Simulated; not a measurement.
# Atoms in Ti₃Sb

Ti₃Sb (space group Pm3̄n, No. 223), with a = 5.219 Å. Cell and atoms were relaxed with PBE.

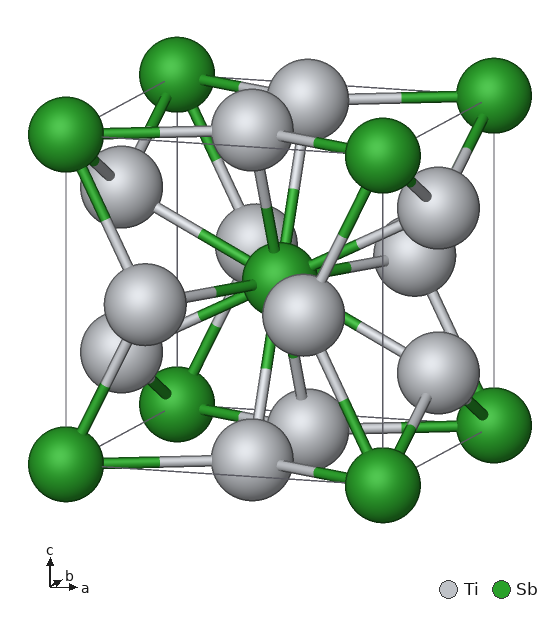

An atom on a face belongs half to this cell, one on an edge a quarter and one at a corner an eighth, since the neighbouring cells share it. That gives:

```
element        place  drawn  share of each  atoms
     Ti    on a face     12            1/2      6
     Sb  at a corner      8            1/8      1
     Sb       inside      1              1      1
```

So the cell holds 6 Ti and 2 Sb, which is two formula units of Ti₃Sb.

Its volume is 142.18 Å³ and the atoms in it weigh 530.72 u, so the density is 530.72 × 1.6605 / 142.18 = 6.20 g/cm³.

Measured cost: 6.5 s on 8 threads of Arm Neoverse V2, shared host (cell relaxation, PBE, Ti3Sb, 8 atoms, k-mesh 6×6×6, cutoff 420 eV).
